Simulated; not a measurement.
**Li3AlH6: from a guess to a relaxed structure**

Aim: relax a trial structure of Li3AlH6 and see where it ends.

Computed with an electronic-structure code (DFT PBE, scalar-relativistic, plane waves, PAW, unless a step's input says otherwise).

## (1) The starting structure

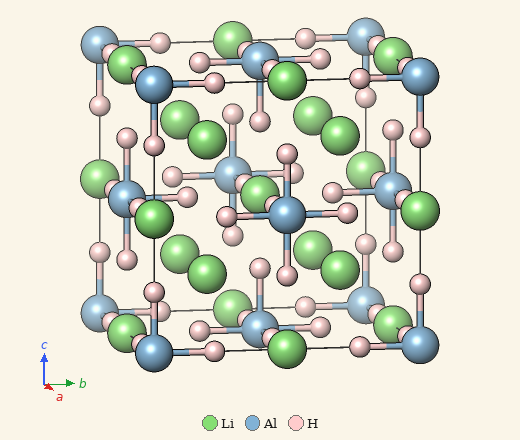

The starting structure, seen slightly off an axis (lithium green, aluminium light blue, hydrogen pink). Atoms on the faces are drawn again on the opposite ones. The cell drawn here is the conventional one.

Coordinates:

```cif
data_structure
_symmetry_space_group_name_H-M 'Fm-3m'
_symmetry_Int_Tables_number 225
_cell_length_a 7.5844
_cell_length_b 7.5844
_cell_length_c 7.5844
_cell_angle_alpha 90.000
_cell_angle_beta 90.000
_cell_angle_gamma 90.000
_cell_volume 436.29
loop_
_atom_site_label
_atom_site_type_symbol
_atom_site_symmetry_multiplicity
_atom_site_Wyckoff_symbol
_atom_site_fract_x
_atom_site_fract_y
_atom_site_fract_z
_atom_site_occupancy
Li1 Li 8 c 0.25000 0.25000 0.75000 1
Li2 Li 4 b 0.50000 0.00000 0.00000 1
Al1 Al 4 a 0.00000 0.00000 0.00000 1
H1 H 24 e 0.22661 0.00000 0.00000 1
```

The cell is invented: species swapped into a database cell of Rb3LuCl6 (Fm-3m, No. 225), with Li on the Rb sites, Al on the Lu sites and H on the Cl sites. Its size is a rough estimate.

## (2) Probe: one point on a coarse mesh

input.yaml

```yaml
crystal:
  lattice:
    - [0.0, 3.79222252, 3.79222252]
    - [3.79222252, 0.0, 3.79222252]
    - [3.79222252, 3.79222252, 0.0]
  atoms:
    - { symbol: Li, position: [0.75, 0.75, 0.75] }
    - { symbol: Li, position: [0.25, 0.25, 0.25] }
    - { symbol: Li, position: [0.5, 0.5, 0.5] }
    - { symbol: Al, position: [0.0, 0.0, 0.0] }
    - { symbol: H, position: [0.77339, 0.22661, 0.22661] }
    - { symbol: H, position: [0.22661, 0.22661, 0.77339] }
    - { symbol: H, position: [0.22661, 0.77339, 0.77339] }
    - { symbol: H, position: [0.22661, 0.77339, 0.22661] }
    - { symbol: H, position: [0.77339, 0.22661, 0.77339] }
    - { symbol: H, position: [0.77339, 0.77339, 0.22661] }
basis:
  ecutwfc: 420
kpoints:
  mp_grid: { grid: [4, 4, 4] }
hamiltonian:
  xc: pbe
scf:
  occupations: { method: gaussian, width: 0.1 }
  lower_state_search: "off"
output:
  forces: true
  stress: true
  eigenvalues: true
```

On the command line:

```
dft run input.yaml --threads 1 --pin off --max-ram 2048MiB --backend cpu --events-out ev --progress --plain --runs-dir out
```

What it wrote (excerpt; [...] marks lines left out):

```text
[...]
SCF converged after 6 iterations
Free energy (F): -1248.078963 eV
[...]
E sigma→0 (E₀):  -1248.078963 eV
Fermi energy:    1.806028 eV
[...]
--- Forces (eV/Å), atoms counted from 1 ---
  atom   1  Li     0.00000000     0.00000000    -0.00000000
  atom   2  Li     0.00000000     0.00000000     0.00000000
  atom   3  Li     0.00000000    -0.00000000     0.00000000
  atom   4  Al    -0.00000000     0.00000000     0.00000000
  atom   5  H      0.61523953    -0.00000000     0.00000000
  atom   6  H      0.00000000     0.00000000     0.61523953
  atom   7  H     -0.61523953    -0.00000000    -0.00000000
  atom   8  H      0.00000000     0.61523953    -0.00000000
[...]
--- Stress (GPa, compression-positive) ---
       -3.675655       0.000000       0.000000
        0.000000      -3.675655       0.000000
       -0.000000      -0.000000      -3.675655
  P = ⅓ Tr σ = -3.6757 GPa (-36.757 kbar)
--- Band table (eV; the first three rows and the last of 8) ---
  k-point 0: bands = ["-46.4069", "-46.4059", "-44.5676", "-6.7333", "-2.1435", "-2.1435", "-2.1435", "0.3049", "0.3049", "2.9700", "3.7367", "3.7367", "3.7367", "5.1127", "5.1127", "5.1127", "7.6825", "9.3157"]
[...]
```

Run time: 2.4 s. Hardware: 1 thread of Arm Neoverse N1, shared host; peak memory 0.3 GiB.

The probe gives pressure -3.7 GPa, largest force 0.62 eV/Å, gap on this mesh 2.33 eV. A guess like this is first relaxed loosely on the coarse mesh.

## (3) A loose first relaxation

Edit input.yaml of step 2 so:

```diff
@@ -29 +29,6 @@
   eigenvalues: true
+relax:
+  adjacent_minimum: "off"
+  f_tol: 0.04
+  max_steps: 70
+  cell: { stress_tol: 0.4 }
```

On the command line:

```
dft run input.yaml --threads 1 --pin off --max-ram 2048MiB --backend cpu --events-out ev --progress --plain --runs-dir out
```

What it wrote:

```text
Warning: RAYON_NUM_THREADS=1 ignored (pool sized by the plan → 1); use --threads N
Engine: dft, aarch64-unknown-linux-gnu
Pseudopotentials: kind: paw
Pseudopotential: Li, paw, valence charge 3, recommended cutoff 420 eV (normal), Li.paw
Pseudopotential: Al, paw, valence charge 3, recommended cutoff 420 eV (normal), Al.paw
Pseudopotential: H, paw, valence charge 1, recommended cutoff 420 eV (normal), H.paw
Functional definition: PBE
  parameter kappa = 0.804
  parameter beta = 0.06672455060314922
  exchange = pbe_x(kappa = kappa, mu = beta*pi^2/3)
  correlation = pbe_c(beta = beta)
Crystal: 10 atoms, lattice volume = 109.072 Å³
Basis set: ecut = 420 eV, 2109 PW (Γ), exchange–correlation on 72×72×72 points (8 copies of the dense FFT grid, shifted against one another)
Bands: 19, of which v1, the nominal top of the filled ones, is band 9 counted from 1 (8 counted from 0)
Symmetry: 48 space group operations
Space group: Fm-3m (ITA 225), of the structure as read, at distance tolerance 4.8e-5 Å
k-points: 8 of 64
Non-local potential: Li, projectors of the file, l = 0: 3, l = 1: 2, l = 2: 1
Non-local potential: Al, projectors of the file, l = 0: 2, l = 1: 2, l = 2: 1
Non-local potential: H, projectors of the file, l = 0: 2, l = 1: 1
PAW form: soft (Blöchl's): semilocal exchange-correlation on the pseudo side does not see the compensation charge
PAW one-centre angular grid: Li, 110 points (default); XC on 64 Gauss nodes
PAW one-centre angular grid: Al, 110 points (default); XC on 64 Gauss nodes
PAW one-centre angular grid: H, 110 points (default); XC on 64 Gauss nodes
Initial density: superposition of atomic densities (neutral atoms: chi_scale 0, normalization atom), corrected by the library's trained network
Initial wavefunctions: pseudopotential atomic-orbital guess
Functional: x = pbe(κ = 0.804, μ = 0.2195149727645171), c = pbe(β = 0.06672455060314922)
SCF iter   1: F=—  HF=-1248.089331 eV  |F-HF|=—  |Δ(HF+E_count)|=         —  Δρ=4.09e-3  dr2=3.22e-2  ethr=1.77e-3  ⟨swp⟩=5.9  Hψ=848  notcnv=0  defer=1
preconditioner: auto → none  [insulator: Δε(μ)=2.371 eV  Ē_g=9.285 eV  σ=0.100 eV  W_gap=1.00  n_scr=14 (ndim 8)  ℏωp=12.3 eV  f_vac=0.000  D(μ)=0.00/eV (n_scr^D=0)  ε∞_Penn≈2.8]
SCF iter   2: F=—  HF=-1248.079362 eV  |F-HF|=—  |Δ(HF+E_count)|=   9.97e-3  Δρ=1.12e-3  dr2=2.06e-3  ethr=1.79e-4  ⟨swp⟩=1.1  Hψ=217  notcnv=0  defer=2
SCF iter   3: F=—  HF=-1248.079007 eV  |F-HF|=—  |Δ(HF+E_count)|=   3.54e-4  Δρ=2.72e-4  dr2=1.43e-4  ethr=1.15e-5  ⟨swp⟩=2.0  Hψ=166  notcnv=0  defer=2
SCF iter   4: F=—  HF=-1248.079040 eV  |F-HF|=—  |Δ(HF+E_count)|=   3.26e-5  Δρ=8.67e-5  dr2=5.01e-6  ethr=7.96e-7  ⟨swp⟩=2.0  Hψ=171  notcnv=0  defer=2
SCF iter   5: F=—  HF=-1248.078963 eV  |F-HF|=—  |Δ(HF+E_count)|=   7.75e-5  Δρ=5.96e-6  dr2=4.31e-8  ethr=2.78e-8  ⟨swp⟩=2.0  Hψ=176  notcnv=0  defer=2
SCF iter   6: F=-1248.078963 eV  HF=-1248.078963 eV  |F-HF|=2.38e-9  |Δ(HF+E_count)|=   2.74e-8  Δρ=1.06e-6  dr2=3.20e-9  ethr=2.40e-10  ⟨swp⟩=6.4  Hψ=672  notcnv=0
SCF 1 converged in 6 iterations: F = -1248.078963 eV  dr2 = 3.20e-9
relax step   1: F+E_penalty+E_count = -1248.07896256 eV  Δ(F+E_penalty+E_count) = +0.000e0 eV  max|allowed force component| = 6.152e-1 eV/Å  Δτ_max = 0.0000 Å  P = -3.676 GPa  Ω = 109.072 Å³  (6 SCF iters, dr2 threshold 1.00e-7 eV, accepted)
Crystal: 10 atoms, lattice volume = 93.957 Å³
Basis set: ecut = 420 eV, 1837 PW (Γ), exchange–correlation on 72×72×72 points (8 copies of the dense FFT grid, shifted against one another)
Initial density: handed on by an earlier stage of this run
Initial wavefunctions: those handed on with the density
iter 1 solved again at ethr=1.85e-3 eV; its pass at ethr=3.10e-3 eV (dr2=3.34e-1 eV) is discarded
SCF iter   1: F=—  HF=-1248.712391 eV  |F-HF|=—  |Δ(HF+E_count)|=         —  Δρ=1.63e-2  dr2=3.34e-1  ethr=1.85e-3  ⟨swp⟩=1.1  Hψ=952  notcnv=0
preconditioner: auto → none  [insulator: Δε(μ)=2.713 eV  Ē_g=9.930 eV  σ=0.100 eV  W_gap=1.00  n_scr=14 (ndim 8)  ℏωp=13.3 eV  f_vac=0.000  D(μ)=0.00/eV (n_scr^D=0)  ε∞_Penn≈2.8]
SCF iter   2: F=—  HF=-1248.603253 eV  |F-HF|=—  |Δ(HF+E_count)|=   1.09e-1  Δρ=4.38e-3  dr2=1.11e-2  ethr=1.85e-3  ⟨swp⟩=2.2  Hψ=267  notcnv=0
SCF iter   3: F=—  HF=-1248.602255 eV  |F-HF|=—  |Δ(HF+E_count)|=   9.98e-4  Δρ=1.99e-3  dr2=1.67e-3  ethr=6.18e-5  ⟨swp⟩=1.1  Hψ=197  notcnv=0
SCF iter   4: F=—  HF=-1248.602523 eV  |F-HF|=—  |Δ(HF+E_count)|=   2.67e-4  Δρ=2.70e-4  dr2=2.17e-5  ethr=9.29e-6  ⟨swp⟩=2.0  Hψ=191  notcnv=0
SCF iter   5: F=—  HF=-1248.602540 eV  |F-HF|=—  |Δ(HF+E_count)|=   1.75e-5  Δρ=1.16e-5  dr2=1.87e-7  ethr=5.56e-9  ⟨swp⟩=7.5  Hψ=810  notcnv=0
SCF iter   6: F=-1248.602540 eV  HF=-1248.602540 eV  |F-HF|=1.98e-9  |Δ(HF+E_count)|=   2.78e-8  Δρ=1.50e-6  dr2=9.80e-10  ethr=1.04e-9  ⟨swp⟩=2.0  Hψ=397  notcnv=0
SCF 2 converged in 6 iterations: F = -1248.602540 eV  dr2 = 9.80e-10
relax step   2: F+E_penalty+E_count = -1248.60254047 eV  Δ(F+E_penalty+E_count) = -5.236e-1 eV  max|allowed force component| = 8.416e-2 eV/Å  Δτ_max = 0.1210 Å  P = -2.635 GPa  Ω = 93.957 Å³  energy of the carried Pulay correction = +1.157e-2 eV  (6 SCF iters, dr2 threshold 1.00e-6 eV, accepted)
Crystal: 10 atoms, lattice volume = 87.065 Å³
Basis set: ecut = 420 eV, 1687 PW (Γ), exchange–correlation on 72×72×72 points (8 copies of the dense FFT grid, shifted against one another)
iter 1 solved again at ethr=2.02e-4 eV; its pass at ethr=3.10e-3 eV (dr2=3.64e-2 eV) is discarded
SCF iter   1: F=—  HF=-1248.668403 eV  |F-HF|=—  |Δ(HF+E_count)|=         —  Δρ=6.28e-3  dr2=3.65e-2  ethr=2.02e-4  ⟨swp⟩=1.2  Hψ=890  notcnv=0
preconditioner: auto → none  [insulator: Δε(μ)=2.675 eV  Ē_g=10.356 eV  σ=0.100 eV  W_gap=1.00  n_scr=14 (ndim 8)  ℏωp=13.8 eV  f_vac=0.000  D(μ)=0.00/eV (n_scr^D=0)  ε∞_Penn≈2.8]
SCF iter   2: F=—  HF=-1248.656517 eV  |F-HF|=—  |Δ(HF+E_count)|=   1.19e-2  Δρ=1.87e-3  dr2=2.69e-3  ethr=2.02e-4  ⟨swp⟩=2.4  Hψ=194  notcnv=0
SCF iter   3: F=—  HF=-1248.655707 eV  |F-HF|=—  |Δ(HF+E_count)|=   8.10e-4  Δρ=4.51e-4  dr2=1.27e-4  ethr=1.49e-5  ⟨swp⟩=2.0  Hψ=197  notcnv=0
SCF iter   4: F=—  HF=-1248.655682 eV  |F-HF|=—  |Δ(HF+E_count)|=   2.43e-5  Δρ=1.09e-4  dr2=3.24e-6  ethr=7.08e-7  ⟨swp⟩=2.5  Hψ=197  notcnv=0
SCF iter   5: F=-1248.655685 eV  HF=-1248.655685 eV  |F-HF|=3.87e-9  |Δ(HF+E_count)|=   2.50e-6  Δρ=4.26e-6  dr2=1.24e-8  ethr=5.56e-9  ⟨swp⟩=6.1  Hψ=737  notcnv=0
SCF 3 converged in 5 iterations: F = -1248.655685 eV  dr2 = 1.24e-8
relax step   3: F+E_penalty+E_count = -1248.65568499 eV  Δ(F+E_penalty+E_count) = -5.314e-2 eV  max|allowed force component| = 1.533e-1 eV/Å  Δτ_max = 0.0276 Å  P = -0.265 GPa  Ω = 87.065 Å³  energy of the carried Pulay correction = +1.745e-2 eV  (5 SCF iters, dr2 threshold 1.00e-6 eV, accepted)
Crystal: 10 atoms, lattice volume = 87.499 Å³
iter 1 solved again at ethr=2.87e-5 eV; its pass at ethr=3.10e-3 eV (dr2=5.17e-3 eV) is discarded
SCF iter   1: F=—  HF=-1248.663242 eV  |F-HF|=—  |Δ(HF+E_count)|=         —  Δρ=2.03e-3  dr2=5.25e-3  ethr=2.87e-5  ⟨swp⟩=1.0  Hψ=798  notcnv=0
preconditioner: auto → none  [insulator: Δε(μ)=2.633 eV  Ē_g=10.328 eV  σ=0.100 eV  W_gap=1.00  n_scr=14 (ndim 8)  ℏωp=13.8 eV  f_vac=0.000  D(μ)=0.00/eV (n_scr^D=0)  ε∞_Penn≈2.8]
SCF iter   2: F=—  HF=-1248.661490 eV  |F-HF|=—  |Δ(HF+E_count)|=   1.75e-3  Δρ=5.50e-4  dr2=9.37e-5  ethr=2.87e-5  ⟨swp⟩=2.1  Hψ=185  notcnv=0
SCF iter   3: F=—  HF=-1248.661507 eV  |F-HF|=—  |Δ(HF+E_count)|=   1.67e-5  Δρ=2.91e-4  dr2=2.28e-5  ethr=5.20e-7  ⟨swp⟩=1.0  Hψ=152  notcnv=0
SCF iter   4: F=—  HF=-1248.661513 eV  |F-HF|=—  |Δ(HF+E_count)|=   6.79e-6  Δρ=1.20e-4  dr2=3.95e-6  ethr=1.27e-7  ⟨swp⟩=1.0  Hψ=152  notcnv=0
SCF iter   5: F=-1248.661515 eV  HF=-1248.661515 eV  |F-HF|=4.83e-8  |Δ(HF+E_count)|=   1.15e-6  Δρ=2.50e-5  dr2=1.72e-7  ethr=5.56e-9  ⟨swp⟩=4.2  Hψ=609  notcnv=0
SCF 4 converged in 5 iterations: F = -1248.661515 eV  dr2 = 1.72e-7
relax step   4: F+E_penalty+E_count = -1248.66151458 eV  Δ(F+E_penalty+E_count) = -5.830e-3 eV  max|allowed force component| = 2.341e-3 eV/Å  Δτ_max = 0.0153 Å  P = -0.034 GPa  Ω = 87.499 Å³  energy of the carried Pulay correction = +1.706e-2 eV  (5 SCF iters, dr2 threshold 1.00e-6 eV, accepted)
Initial wavefunctions: pseudopotential atomic-orbital guess (no wavefunctions were taken with the density)
iter 1 solved again at ethr=1.19e-7 eV; its pass at ethr=3.10e-3 eV (dr2=2.13e-5 eV) is discarded
SCF iter   1: F=—  HF=-1248.651564 eV  |F-HF|=—  |Δ(HF+E_count)|=         —  Δρ=4.56e-4  dr2=1.70e-5  ethr=1.19e-7  ⟨swp⟩=2.1  Hψ=1161  notcnv=0
preconditioner: auto → none  [insulator: Δε(μ)=2.625 eV  Ē_g=10.320 eV  σ=0.100 eV  W_gap=1.00  n_scr=14 (ndim 8)  ℏωp=13.8 eV  f_vac=0.000  D(μ)=0.00/eV (n_scr^D=0)  ε∞_Penn≈2.8]
SCF iter   2: F=—  HF=-1248.651689 eV  |F-HF|=—  |Δ(HF+E_count)|=   1.25e-4  Δρ=2.29e-4  dr2=3.95e-6  ethr=9.42e-8  ⟨swp⟩=2.1  Hψ=191  notcnv=0
SCF iter   3: F=—  HF=-1248.651734 eV  |F-HF|=—  |Δ(HF+E_count)|=   4.51e-5  Δρ=9.20e-6  dr2=7.72e-9  ethr=2.19e-8  ⟨swp⟩=2.0  Hψ=200  notcnv=0
SCF iter   4: F=-1248.651734 eV  HF=-1248.651734 eV  |F-HF|=2.11e-10  |Δ(HF+E_count)|=   9.34e-8  Δρ=6.96e-7  dr2=5.60e-10  ethr=3.56e-11  ⟨swp⟩=5.4  Hψ=530  notcnv=0
SCF 5 converged in 4 iterations: F = -1248.651734 eV  dr2 = 5.60e-10
relax step   5: F+E_penalty+E_count = -1248.65173398 eV  Δ(F+E_penalty+E_count) = +9.781e-3 eV  max|allowed force component| = 2.085e-3 eV/Å  Δτ_max = 0.0000 Å  P = -0.134 GPa  Ω = 87.499 Å³  stress off target by 1.34e-1 GPa  SCF on the basis re-selected at this cell (its energy is not comparable with the rows above)  (4 SCF iters)
basis re-selected at this cell: Δ(F+E_penalty+E_count) = +9.781e-3 eV, ΔP = -0.100 GPa vs the last step (what re-selecting the basis moved, of the pressure what is left beyond the Pulay correction that the steps carried, after the strain that the cell walked since its last selection, with what the two solves' SCF thresholds leave and, on support functions, any second-order correction that the steps lacked; it is no measure of the basis error at this ecutwfc). This SCF's stress stands 1.34e-1 GPa from its target on what of the cell is left free (relax.cell.stress_tol is 4.00e-1 GPa) and its largest allowed force component is 2.08e-3 eV/Å (relax.f_tol is 4.00e-2 eV/Å): within both
SCF converged after 4 iterations
Free energy (F): -1248.651734 eV
Harris-Foulkes:  -1248.651734 eV  (|F-HF|=2.11e-10)
Internal energy: -1248.651734 eV  (E = F + TS)
E sigma→0 (E₀):  -1248.651734 eV
Fermi energy:    3.165980 eV
--- Per-component energies (eV) ---
  E_band       = -287.006885
  E_kinetic    = 174.042616
  E_local      = -435.658065  (includes V_loc(G=0)·N_el)
  E_nonlocal   = -81.386196
  E_hartree    = 122.417773
  E_xc         = -128.033024
  E_vxc        = -142.959432  (∫ρ·V_xc dr)
  E_paw        = -533.587435  (= ΣΔE_a)
  E_vpaw       = -45.873568  (= ΣTr[D̂ρ^β])
  E_aug_tail   = -0.007785  (compensation charges beyond the density's cutoff)
  E_ewald      = -366.439619
  E_smearing   = -0.000000  (= −TS)
  E_closure    = 0.000000  (closes the sum)
  Σ components = -1248.651734   (vs F -1248.651734, Δ=0.00e0)
--- Forces (eV/Å), atoms counted from 1 ---
  atom   1  Li     0.00000000    -0.00000000     0.00000000
  atom   2  Li    -0.00000000     0.00000000    -0.00000000
  atom   3  Li     0.00000000     0.00000000    -0.00000000
  atom   4  Al    -0.00000000    -0.00000000    -0.00000000
  atom   5  H     -0.00208473    -0.00000000    -0.00000000
  atom   6  H      0.00000000     0.00000000    -0.00208473
  atom   7  H      0.00208473     0.00000000     0.00000000
  atom   8  H      0.00000000    -0.00208473     0.00000000
  atom   9  H     -0.00000000     0.00208473    -0.00000000
  atom  10  H     -0.00000000    -0.00000000     0.00208473
  max |Σ_I F_I| component: 1.84e-18 eV/Å
--- Stress (GPa, compression-positive) ---
       -0.134233      -0.000000      -0.000000
       -0.000000      -0.134233      -0.000000
       -0.000000      -0.000000      -0.134233
  P = ⅓ Tr σ = -0.1342 GPa (-1.342 kbar)
--- Band table (eV; the first three rows and the last of 8) ---
  k-point 0: bands = ["-44.8321", "-44.8290", "-42.7132", "-6.4177", "-1.2937", "-1.2937", "-1.2937", "1.3898", "1.3898", "4.6998", "4.6998", "4.6998", "4.8640", "6.2921", "6.2921", "6.2921", "10.0673", "11.6395", "15.3840"]
  k-point 1: bands = ["-44.8317", "-44.8295", "-42.7132", "-6.0645", "-2.4611", "-1.1997", "-1.1997", "0.6272", "0.6272", "4.6644", "5.5331", "5.5331", "6.2797", "6.7036", "7.7176", "7.7176", "10.7771", "11.8738", "12.8142"]
  k-point 2: bands = ["-44.8306", "-44.8306", "-42.7132", "-5.4796", "-3.6358", "-0.9751", "-0.9751", "-0.1050", "-0.1050", "4.5708", "6.5143", "7.2765", "7.2765", "8.1454", "8.1454", "9.3956", "9.7742", "12.3003", "12.4847"]
  k-point 7: bands = ["-44.8305", "-44.8305", "-42.7132", "-5.0737", "-2.8229", "-2.5686", "-2.5686", "0.4082", "0.5791", "6.0248", "6.0248", "7.6860", "9.1045", "9.1045", "9.5594", "9.6783", "9.7914", "9.7914", "10.8636"]
--- Relaxed structure (4 steps of the walk, 4 accepted, 1 SCFs on fresh bases) ---
  F+E_penalty+E_count = -1248.65173398 eV   max|allowed force component| = 2.085e-3 eV/Å   (the final SCF, on the basis selected at the relaxed cell)
  cell:  # Å, volume = 87.4990 Å³
    - [7.053905658039831e-34, 3.5236363613046855, 3.523636361304685]
    - [3.5236363613046855, -3.3119918213821335e-34, 3.523636361304685]
    - [3.5236363613046855, 3.5236363613046855, -4.410681415975245e-34]
  atoms:
    - { symbol: Li, position: [0.7500000000000001, 0.7500000000000001, 0.7499999999999997] }
    - { symbol: Li, position: [0.25, 0.25, 0.24999999999999994] }
    - { symbol: Li, position: [0.5, 0.5, 0.4999999999999999] }
    - { symbol: Al, position: [4.437191548816346e-18, -1.738281225309497e-18, 0.0] }
    - { symbol: H, position: [0.7558081482114127, 0.2441918517885872, 0.24419185178858704] }
    - { symbol: H, position: [0.24419185178858716, 0.24419185178858716, 0.7558081482114127] }
    - { symbol: H, position: [0.2441918517885872, 0.7558081482114127, 0.7558081482114127] }
    - { symbol: H, position: [0.2441918517885872, 0.7558081482114127, 0.24419185178858704] }
    - { symbol: H, position: [0.7558081482114127, 0.2441918517885872, 0.7558081482114127] }
    - { symbol: H, position: [0.7558081482114127, 0.7558081482114127, 0.24419185178858716] }
```

Wall time 11 s (1 thread of Arm Neoverse N1, shared host); peak memory 0.32 GiB.

The steps of the relaxation:

| step | energy from step 1 (eV/cell) | largest force component (eV/Å) | pressure (GPa) | volume (Å³) |
| --- | --- | --- | --- | --- |
| 1 | 0.0000 | 0.6152 | -3.68 | 109.07 |
| 2 | -0.5236 | 0.0842 | -2.63 | 93.96 |
| 3 | -0.5767 | 0.1533 | -0.27 | 87.07 |
| 4 | -0.5826 | 0.0023 | -0.03 | 87.50 |
| 5 | -0.5728 | 0.0021 | -0.13 | 87.50 |

Step 1 is the start. Step 5 repeats the geometry before it on a plane-wave basis chosen anew for that cell, so its energy need not be comparable with the rows above.

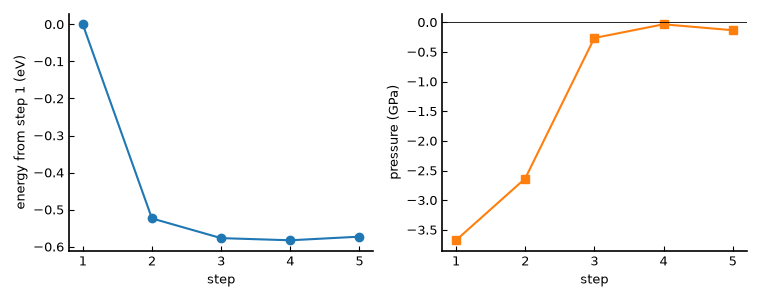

Energy and pressure along the relaxation.

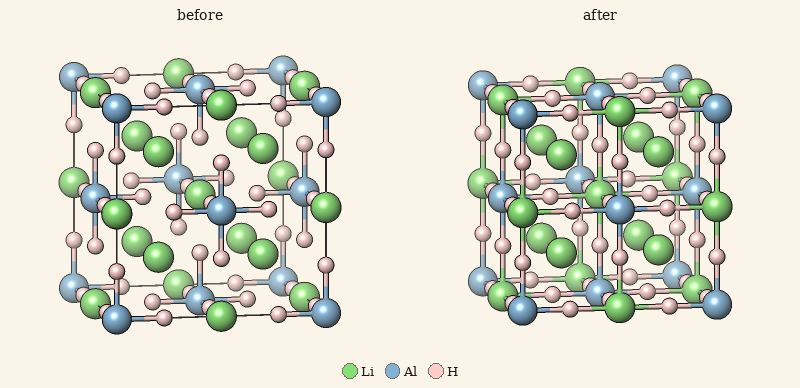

The structure before (left) and after (right) the relaxation, drawn at the same scale.

Lengths and angles in the start's conventional setting:

|  | before | after | change |
| --- | --- | --- | --- |
| a (Å) | 7.584 | 7.047 | -7.1 % |
| b (Å) | 7.584 | 7.047 | -7.1 % |
| c (Å) | 7.584 | 7.047 | -7.1 % |
| volume (Å³/atom) | 10.91 | 8.75 | -19.8 % |
| shortest distance (Å) | 1.719 | 1.721 | +0.1 % |
| space group (0.01 Å) | Fm-3m | Fm-3m | same |

Forces and stress were held to the start's 48 operations: a distortion of lower symmetry was not tested.

[end of part 1 of 2]
